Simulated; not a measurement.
**Charge state +1 of F_O in MgO (Fm-3m)**

Aim: the structure, spin and electronic states of F_O in MgO (Fm-3m) with charge +1. The model is a cell of 54 host atoms with 1 O taken out and 1 F put in.

Calculated with an electronic-structure code; plane-wave PAW DFT, r2SCAN; relaxation and single points of a defect supercell at fixed charge in a uniform background.

## 1. Starting point

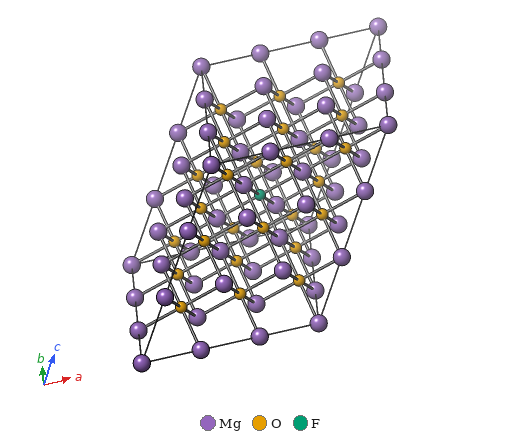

The cell as given, from a free direction (magnesium purple, oxygen orange, fluorine teal). Bonds to atoms that aren't drawn are left out. Some periodic images of atoms are drawn too.

The cell holds 54 atoms: 27 Mg, 26 O and 1 F. Its edges and angles: a = 8.925 Å, b = 8.925 Å, c = 8.925 Å, α = 60.0°, β = 60.0°, γ = 60.0°. It derives from MgO (space group Fm-3m). Nearest the centre at fractional (0.500, 0.500, 0.500): F28 at 0.00 Å, Mg51 at 2.10 Å, Mg47 at 2.10 Å, Mg35 at 2.10 Å, Mg45 at 2.10 Å, Mg29 at 2.10 Å, Mg33 at 2.10 Å, O30 at 2.98 Å. The cell carries charge +1.

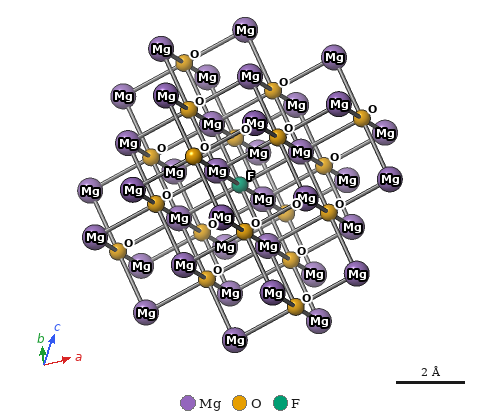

The atoms within 5 Å of the centre.

As a file:

```xyz
54
Lattice="0.0000 6.3112 6.3112 6.3112 0.0000 6.3112 6.3112 6.3112 0.0000" Properties=species:S:1:pos:R:3 pbc="T T T"
Mg    0.0000    0.0000    0.0000
O     2.1037    2.1037    2.1037
Mg    2.1037    2.1037    0.0000
O     4.2075    4.2075    2.1037
Mg    4.2075    4.2075    0.0000
O     6.3112    6.3112    2.1037
Mg    2.1037    0.0000    2.1037
O     4.2075    2.1037    4.2075
Mg    4.2075    2.1037    2.1037
O     6.3112    4.2075    4.2075
Mg    6.3112    4.2075    2.1037
O     8.4150    6.3112    4.2075
Mg    4.2075    0.0000    4.2075
O     6.3112    2.1037    6.3112
Mg    6.3112    2.1037    4.2075
O     8.4150    4.2075    6.3112
Mg    8.4150    4.2075    4.2075
O    10.5187    6.3112    6.3112
Mg    0.0000    2.1037    2.1037
O     2.1037    4.2075    4.2075
Mg    2.1037    4.2075    2.1037
O     4.2075    6.3112    4.2075
Mg    4.2075    6.3112    2.1037
O     6.3112    8.4150    4.2075
Mg    2.1037    2.1037    4.2075
O     4.2075    4.2075    6.3112
Mg    4.2075    4.2075    4.2075
F     6.3112    6.3112    6.3112
Mg    6.3112    6.3112    4.2075
O     8.4150    8.4150    6.3112
Mg    4.2075    2.1037    6.3112
O     6.3112    4.2075    8.4150
Mg    6.3112    4.2075    6.3112
O     8.4150    6.3112    8.4150
Mg    8.4150    6.3112    6.3112
O    10.5187    8.4150    8.4150
Mg    0.0000    4.2075    4.2075
O     2.1037    6.3112    6.3112
Mg    2.1037    6.3112    4.2075
O     4.2075    8.4150    6.3112
Mg    4.2075    8.4150    4.2075
O     6.3112   10.5187    6.3112
Mg    2.1037    4.2075    6.3112
O     4.2075    6.3112    8.4150
Mg    4.2075    6.3112    6.3112
O     6.3112    8.4150    8.4150
Mg    6.3112    8.4150    6.3112
O     8.4150   10.5187    8.4150
Mg    4.2075    4.2075    8.4150
O     6.3112    6.3112   10.5187
Mg    6.3112    6.3112    8.4150
O     8.4150    8.4150   10.5187
Mg    8.4150    8.4150    8.4150
O    10.5187   10.5187   10.5187
```

Known beforehand: the electronic dielectric constant, 3.24, and the static one, 10.37, from a response run on this crystal (DFPT, PBEsol) at that run's own cell.

The cell's shortest repeat is 8.9 Å.

## 2. Relaxing the atoms, r2SCAN

Random displacements of about 0.05 Å break the site symmetry at the start, so that the relaxation can reach a distorted minimum if there is one. Forces are taken at one point at (¼, ¼, ¼). The cell holds 1 electron fewer than the neutral one, with a uniform background that keeps it neutral on the whole.

The input, qp1.relax/input.yaml:

```yaml
crystal:
  lattice:
    - [0.0, 2.10374764, 2.10374764]
    - [2.10374764, 0.0, 2.10374764]
    - [2.10374764, 2.10374764, 0.0]
  atoms:
    - { symbol: Mg, position: [0.0, 0.0, 0.0] }
    - { symbol: O, position: [0.5, 0.5, 0.5] }
  supercell: [3, 3, 3]
  defects: [{ substitution: { at: 27, symbol: F } }]
total_charge: 1
basis:
  ecutwfc: 500
  xc_grid: 2
hamiltonian:
  xc: r2scan
  pseudopotentials: { kind: paw, paw: { folder: soft_1 } }
kpoints:
  mp_grid: { grid: [1, 1, 1], shift: [0.25, 0.25, 0.25] }
scf:
  occupations: { method: fixed }
  max_iter: 60
output:
  forces: true
  charged_corrections: { epsilon: 3.24, static_epsilon: 10.37 }
relax:
  f_tol: 0.02
  max_steps: 80
  random_displacement: { amplitude: 0.05, seed: 3304 }
checkpoint:
  write: "../qp1.relax.run"
  compress: false
  write_wavefunctions: true
  write_every: 100000
```

The run is started by

```sh
> dft run input.yaml --threads 4 --pin off --max-ram 7536MiB --backend cpu --events-out ev --progress --plain --runs-dir out
```

Numbers of over 12 decimals in the logs are rounded to 6 here.

Output:

```text
[... repeated set-up lines and file paths are left out, and long positions are rounded to six places ...]
Engine: dft, aarch64-unknown-linux-gnu
Pseudopotentials: kind: paw
Pseudopotential: Mg, paw, valence charge 10, recommended cutoff 500 eV (meta_gga), soft_1/Mg.paw
Pseudopotential: O, paw, valence charge 6, recommended cutoff 500 eV (meta_gga), soft_1/O.paw
Pseudopotential: F, paw, valence charge 7, recommended cutoff 500 eV (meta_gga), soft_1/F.paw
Functional definition: r2SCAN
  parameter k0 = 0.174
  parameter k1 = 0.065
  parameter a1 = 4.9479
  exchange = r2scan_x(k0 = k0, k1 = k1, a1 = a1)
  correlation = r2scan_c
Crystal: 54 atoms, lattice volume = 502.776 Å³
Basis set: ecut = 500 eV, 12675 PW (Γ), exchange–correlation on 144×144×144 points (8 copies of the dense FFT grid, shifted against one another)
Bands: 270, of which v1, the nominal top of the filled ones, is band 216 counted from 1 (215 counted from 0)
Symmetry: 1 space group operations
k-points: 1
Non-local potential: Mg, projectors of the file, l = 0: 3, l = 1: 2, l = 2: 1
Non-local potential: O, projectors of the file, l = 0: 2, l = 1: 2, l = 2: 1
Non-local potential: F, projectors of the file, l = 0: 2, l = 1: 2, l = 2: 1
PAW form: soft (Blöchl's): semilocal exchange-correlation on the pseudo side does not see the compensation charge
PAW frozen core: Mg, regenerated for the run's functional (the file was generated under x = pbe(κ = 0.804, μ = 0.219515), c = pbe(β = 0.066725))
PAW frozen core: O, regenerated for the run's functional (the file was generated under x = pbe(κ = 0.804, μ = 0.219515), c = pbe(β = 0.066725))
PAW frozen core: F, regenerated for the run's functional (the file was generated under x = pbe(κ = 0.804, μ = 0.219515), c = pbe(β = 0.066725))
PAW one-centre angular grid: Mg, 302 points (default); XC on 224 Gauss nodes
PAW one-centre angular grid: O, 302 points (default); XC on 160 Gauss nodes
PAW one-centre angular grid: F, 302 points (default); XC on 160 Gauss nodes
Initial density: superposition of atomic densities (chi_scale 0.1, normalization cell, long waves kept (reshape's long-wave potential 0.25 eV rms))
Initial wavefunctions: pseudopotential atomic-orbital guess
Functional: x = r2scan, c = r2scan; τ floored in thin density (d = 2e-4 eV/Å³)
SCF iter   1: F=—  HF=-67701.701146 eV  |F-HF|=—  |Δ(HF+E_count)|=         —  Δρ=1.10e-1  dr2=4.95e1  dr2_τ=2.50e0  ethr=3.10e-3  ⟨swp⟩=4.0  Hψ=772  notcnv=0  defer=52
preconditioner: auto → Resta (q_TF=auto, 2.660 Å⁻¹)  ε∞=3.0  [insulator: Δε(μ)=3.359 eV  Ē_g=17.187 eV  n_scr=168 (ndim 8)  ℏωp=24.3 eV  f_vac=0.000  ε∞_Penn≈3.0]
SCF iter   2: F=—  HF=-67700.755963 eV  |F-HF|=—  |Δ(HF+E_count)|=   9.45e-1  Δρ=5.13e-2  dr2=8.98e0  dr2_τ=6.80e-1  ethr=3.10e-3  ⟨swp⟩=4.0  Hψ=571  notcnv=0  defer=51
SCF iter   3: F=—  HF=-67702.739100 eV  |F-HF|=—  |Δ(HF+E_count)|=    1.98e0  Δρ=2.16e-2  dr2=2.20e0  dr2_τ=1.27e-1  ethr=2.08e-3  ⟨swp⟩=2.0  Hψ=399  notcnv=0  defer=51
SCF iter   4: F=—  HF=-67703.614891 eV  |F-HF|=—  |Δ(HF+E_count)|=   8.76e-1  Δρ=4.23e-3  dr2=8.76e-2  dr2_τ=5.01e-3  ethr=5.09e-4  ⟨swp⟩=3.0  Hψ=486  notcnv=0  defer=52
SCF iter   5: F=—  HF=-67703.645488 eV  |F-HF|=—  |Δ(HF+E_count)|=   3.06e-2  Δρ=1.33e-3  dr2=5.90e-3  dr2_τ=6.82e-4  ethr=2.03e-5  ⟨swp⟩=4.0  Hψ=482  notcnv=0  defer=52
SCF iter   6: F=—  HF=-67703.648975 eV  |F-HF|=—  |Δ(HF+E_count)|=   3.49e-3  Δρ=8.71e-4  dr2=2.61e-3  dr2_τ=3.31e-4  ethr=1.37e-6  ⟨swp⟩=2.0  Hψ=380  notcnv=0  defer=52
SCF iter   7: F=—  HF=-67703.648493 eV  |F-HF|=—  |Δ(HF+E_count)|=   4.83e-4  Δρ=8.25e-5  dr2=1.82e-5  dr2_τ=2.86e-6  ethr=6.05e-7  ⟨swp⟩=2.0  Hψ=334  notcnv=0  defer=52
SCF iter   8: F=-67703.648512 eV  HF=-67703.648513 eV  |F-HF|=1.38e-6  |Δ(HF+E_count)|=   2.07e-5  Δρ=2.73e-5  dr2=2.40e-6  dr2_τ=2.58e-7  ethr=2.31e-9  ⟨swp⟩=4.0  Hψ=813  notcnv=0
SCF 1 converged in 8 iterations: F = -67703.648512 eV  dr2 = 2.40e-6
  greatest PAW one-centre occupation: 1.000 electrons in one spin orbital (limit 2), on the Mg atom at site 12 (counted from 0), in its partial waves of l = 0
relax step   1: F+E_penalty+E_count = -67703.64851199 eV  Δ(F+E_penalty+E_count) = +0.000e0 eV  max|allowed force component| = 2.533e0 eV/Å  Δτ_max = 0.0000 Å  (8 SCF iters, dr2 threshold 1.00e-5 eV, accepted)
[... the SCF cycles and remarks between the steps are left out from here to the last step ...]
relax step   2: F+E_penalty+E_count = -67704.84196826 eV  Δ(F+E_penalty+E_count) = -1.193e0 eV  max|allowed force component| = 8.507e-1 eV/Å  Δτ_max = 0.0957 Å  (6 SCF iters, dr2 threshold 1.00e-4 eV, accepted)
relax step   3: F+E_penalty+E_count = -67705.15499761 eV  Δ(F+E_penalty+E_count) = -3.130e-1 eV  max|allowed force component| = 2.272e-2 eV/Å  Δτ_max = 0.0544 Å  (6 SCF iters, dr2 threshold 4.52e-5 eV, accepted)
relax step   4: F+E_penalty+E_count = -67705.15499875 eV  Δ(F+E_penalty+E_count) = -1.147e-6 eV  max|allowed force component| = 2.236e-2 eV/Å  Δτ_max = 0.0000 Å  (3 SCF iters, accepted)
SCF iter   1: F=—  HF=-67705.154525 eV  |F-HF|=—  |Δ(HF+E_count)|=         —  Δρ=2.48e-4  dr2=1.96e-4  dr2_τ=1.56e-3  ethr=3.98e-7  ⟨swp⟩=5.0  Hψ=479  notcnv=0  defer=52
SCF iter   2: F=—  HF=-67705.154620 eV  |F-HF|=—  |Δ(HF+E_count)|=   9.50e-5  Δρ=1.17e-4  dr2=4.68e-5  dr2_τ=3.85e-6  ethr=4.55e-8  ⟨swp⟩=2.0  Hψ=479  notcnv=0  defer=52
SCF iter   3: F=—  HF=-67705.155199 eV  |F-HF|=—  |Δ(HF+E_count)|=   5.79e-4  Δρ=2.37e-5  dr2=1.71e-6  dr2_τ=3.13e-7  ethr=1.08e-8  ⟨swp⟩=2.0  Hψ=441  notcnv=0  defer=45
SCF iter   4: F=—  HF=-67705.155200 eV  |F-HF|=—  |Δ(HF+E_count)|=   6.96e-7  Δρ=8.33e-6  dr2=1.88e-7  dr2_τ=2.74e-8  ethr=3.97e-10  ⟨swp⟩=2.0  Hψ=440  notcnv=0  defer=45
SCF iter   5: F=-67705.155200 eV  HF=-67705.155200 eV  |F-HF|=5.33e-9  |Δ(HF+E_count)|=   9.31e-8  Δρ=3.02e-6  dr2=2.45e-8  dr2_τ=3.23e-9  ethr=2.31e-11  ⟨swp⟩=4.0  Hψ=772  notcnv=0
SCF 5 converged in 5 iterations: F = -67705.155200 eV  dr2 = 2.45e-8
relax step   5: F+E_penalty+E_count = -67705.15519972 eV  Δ(F+E_penalty+E_count) = -2.010e-4 eV  max|allowed force component| = 8.996e-4 eV/Å  Δτ_max = 0.0043 Å  (5 SCF iters, accepted)
NSCF: frozen V_eff on 1 k-points
the band table was solved once a step of the walk had ended and its energy, with any forces and stress, was formed, with the checks that follow a solve (1080 applications of the Hamiltonian). They found nothing against the state; [...]
iter 1 solved again at ethr=5.68e-12 eV; its pass at ethr=3.10e-3 eV (dr2=2.45e-8 eV) is discarded
SCF iter   1: F=—  HF=-67705.155200 eV  |F-HF|=—  |Δ(HF+E_count)|=         —  Δρ=3.02e-6  dr2=2.45e-8  dr2_τ=3.23e-9  ethr=5.68e-12  ⟨swp⟩=1.0  Hψ=751  notcnv=0
SCF iter   2: F=-67705.155200 eV  HF=-67705.155200 eV  |F-HF|=4.89e-9  |Δ(HF+E_count)|=   5.91e-9  Δρ=1.56e-6  dr2=6.55e-9  dr2_τ=7.22e-10  ethr=5.68e-12  ⟨swp⟩=3.0  Hψ=598  notcnv=0
SCF 6 converged in 2 iterations: F = -67705.155200 eV  dr2 = 6.55e-9
NSCF: frozen V_eff on 1 k-points
the band table was solved once a step of the walk had ended and its energy, with any forces and stress, was formed, with the checks that follow a solve (779 applications of the Hamiltonian). They found nothing against the state; [...]
SCF converged after 2 iterations
Free energy (F): -67705.155200 eV
Harris-Foulkes:  -67705.155200 eV  (|F-HF|=4.89e-9)
Internal energy: -67705.155200 eV  (E = F + TS)
E sigma→0 (E₀):  -67705.155200 eV
Fermi energy:    7.660881 eV
--- Per-component energies (eV) ---
  E_band       = -8463.738639
  E_kinetic    = 6621.607212
  E_local      = -45961.245037  (includes V_loc(G=0)·N_el)
  E_nonlocal   = 6693.650884
  E_hartree    = 15295.004803
  E_xc         = -2661.375406
  E_vxc        = -3835.842518  (∫ρ·V_xc dr)
  E_paw        = -12712.334754  (= ΣΔE_a)
  E_vpaw       = -2817.994455  (= ΣTr[D̂ρ^β])
  E_aug_tail   = 0.007706  (compensation charges beyond the density's cutoff)
  E_vtau       = 246.067487  (kinetic-family band-sum trace: ∫τ·v_τ [+ j·A + Jᵃ·Aᵃ] dr)
  E_ewald      = -34978.901127
  E_core_change = -1.569479  (= ΣΔE_core)
  E_smearing   = -0.000000  (= −TS)
  E_closure    = -0.000000  (closes the sum)
  E_deformation_potential = 18.321157  (in the stress; not in F)
  Σ components = -67705.155200   (vs F -67705.155200, Δ=0.00e0)
--- Forces (eV/Å), atoms counted from 1 ---
  atom   1  Mg    -0.00010935     0.00007072    -0.00008549
  atom   2  O     -0.00041093    -0.00012291    -0.00008814
  [... 9 atoms left out ...]
  atom  12  O     -0.00108144     0.00022953     0.00034154
  [... 15 atoms left out ...]
  atom  28  F      0.00007849     0.00049263     0.00015616
  atom  29  Mg     0.00019707     0.00029809    -0.00028779
  atom  30  O      0.00011049     0.00053188    -0.00019071
  [... 1 atom left out ...]
  atom  32  O     -0.00011556     0.00049813    -0.00080071
  atom  33  Mg     0.00013826     0.00037521     0.00034201
  [... 1 atom left out ...]
  atom  35  Mg    -0.00009734    -0.00025648    -0.00062227
  [... 9 atoms left out ...]
  atom  45  Mg    -0.00046324     0.00028895     0.00031743
  [... 1 atom left out ...]
  atom  47  Mg    -0.00065031     0.00045401    -0.00068936
  [... 3 atoms left out ...]
  atom  51  Mg    -0.00066962    -0.00003876    -0.00018043
  [... 3 atoms left out ...]
  max |Σ_I F_I| component: 1.00e-2 eV/Å
--- Charged-cell corrections in eV (Makov–Payne, q = +1.000 e, ε = 10.370) ---
  F (periodic)     = -67705.155200  (uncorrected; the corrections below are reported, never added to it)
  E_corr1          = +0.252188  (monopole, q²α_M/2εL)
  F Makov-Payne    = -67704.903012  (F + E_corr1; no measured alignment; for a localised charge, not one spread in a band: unchecked)
  no potential alignment in this run, which stands beside a crystal: run the host's input off dft write-host-input, and read the two finished runs by dft place-levels (neither reads a slab, a wire or a sheet, whose cell leaves a vacuum)
--- Band table (eV) ---
  k-point 0: bands = ["-67.4267", "-67.4253", "-67.4252", "-67.4252", [... 262 left out ...] "21.1344", "21.3434", "21.3434", "21.4004"]
--- Relaxed structure (5 steps of the walk, 5 accepted, 0 SCFs on fresh bases) ---
  F+E_penalty+E_count = -67705.15519972 eV   max|allowed force component| = 8.996e-4 eV/Å
  atoms:
    - { symbol: Mg, position: [0.000285, -0.000300, 1.6800956251843417e-5] }
    - { symbol: O, position: [0.166775, 0.166192, 0.166512] }
    [... 9 atoms left out ...]
    - { symbol: O, position: [0.170143, 0.499705, 0.830154] }
    [... 15 atoms left out ...]
    - { symbol: F, position: [0.500273, 0.499696, 0.500010] }
    - { symbol: Mg, position: [0.325620, 0.325040, 0.674616] }
    - { symbol: O, position: [0.500280, 0.499707, 0.830107] }
    [... 1 atom left out ...]
    - { symbol: O, position: [0.500284, 0.829836, 0.169875] }
    - { symbol: Mg, position: [0.325610, 0.674308, 0.325348] }
    [... 1 atom left out ...]
    - { symbol: Mg, position: [0.325676, 0.674370, 0.674680] }
    [... 9 atoms left out ...]
    - { symbol: Mg, position: [0.674876, 0.325043, 0.325361] }
    [... 1 atom left out ...]
    - { symbol: Mg, position: [0.674941, 0.325105, 0.674676] }
    [... 3 atoms left out ...]
    - { symbol: Mg, position: [0.674944, 0.674370, 0.325409] }
    [... 3 atoms left out ...]
```

Run time: 59 s. Hardware: 4 threads of Arm Neoverse V1, shared host; peak memory 1.5 GiB; 3.7 min of CPU time.

Step by step:

| step | energy less that of the first step (eV) | largest force component (eV/Å) |
| --- | --- | --- |
| 1 | 0.0000 | 2.5331 |
| 2 | -1.1935 | 0.8507 |
| 3 | -1.5065 | 0.0227 |
| 4 | -1.5065 | 0.0224 |
| 5 | -1.5067 | 0.0009 |

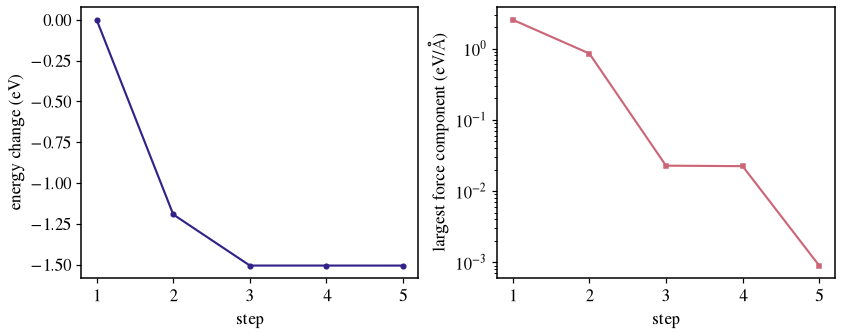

Energy and largest force along the relaxation.

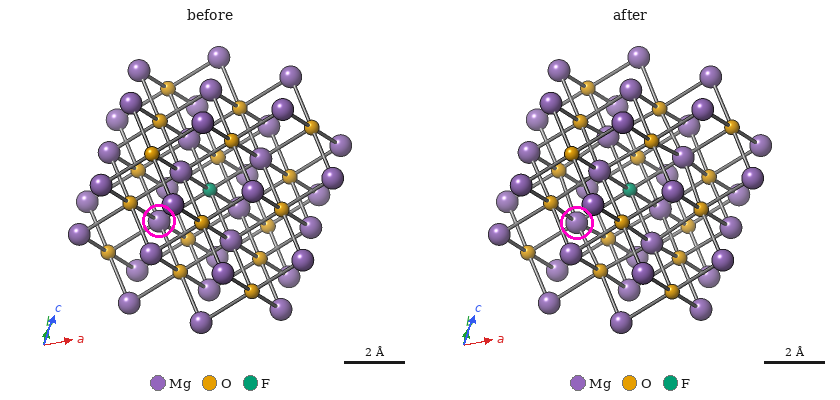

Before and after: the atoms that start within 5 Å of the centre. Mg33, which moves most, is ringed if it is among them.

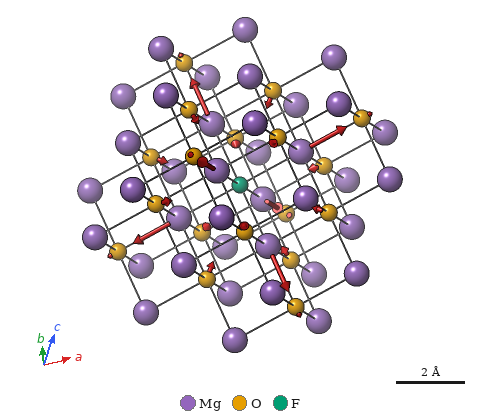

Displacements in the relaxation from the typed sites near the centre, exaggerated, the mean shift taken out; the longest in the cell stands for 0.10 Å.

The atoms that moved most (Å, from the sites as typed, ahead of the random displacement, the mean shift of all atoms taken out):

| atom | dx | dy | dz | length |
| --- | --- | --- | --- | --- |
| Mg33 | 0.000 | -0.101 | 0.000 | 0.101 |
| Mg35 | 0.101 | 0.000 | 0.000 | 0.101 |
| Mg51 | 0.000 | 0.000 | 0.101 | 0.101 |
| Mg47 | 0.000 | 0.101 | 0.000 | 0.101 |
| Mg29 | 0.000 | 0.000 | -0.101 | 0.101 |
| Mg45 | -0.101 | 0.000 | 0.000 | 0.101 |
| O46 | 0.000 | -0.020 | -0.020 | 0.029 |
| O34 | -0.020 | 0.000 | -0.020 | 0.029 |

The largest force component ends at 0.0009 eV/Å, within the tolerance of 0.02 eV/Å. The energy fell by 1.51 eV, counted from the randomly displaced start.

Neighbours of F28 at the end:

| atom | distance (Å) |
| --- | --- |
| Mg45 | 2.205 |
| Mg29 | 2.205 |
| Mg33 | 2.205 |
| Mg47 | 2.205 |
| Mg35 | 2.205 |
| Mg51 | 2.205 |
| O26 | 2.946 |
| O22 | 2.946 |
| O10 | 2.946 |
| O46 | 2.946 |
| O34 | 2.946 |
| O30 | 2.946 |
| O24 | 2.947 |
| O44 | 2.947 |
| O40 | 2.947 |
| O16 | 2.947 |

(Part 1 of 2 ends here.)

[Logs are printed without paths, hosts, clocks, repeated set-up lines and the standing remarks that a program may print on its own settings, such as how far it seeks lower states.]

[Hosts, paths, dates, database ids (printed as entryN), source tags and the programs' standing remarks are cut or masked in the printed files.]

[A defect's name tells the site on which it was built; relaxed atoms can leave that site.]

[For some hosts the program warned that the k-mesh of the response run may be too coarse for force constants and the static dielectric constant; such warnings are not shown here.]
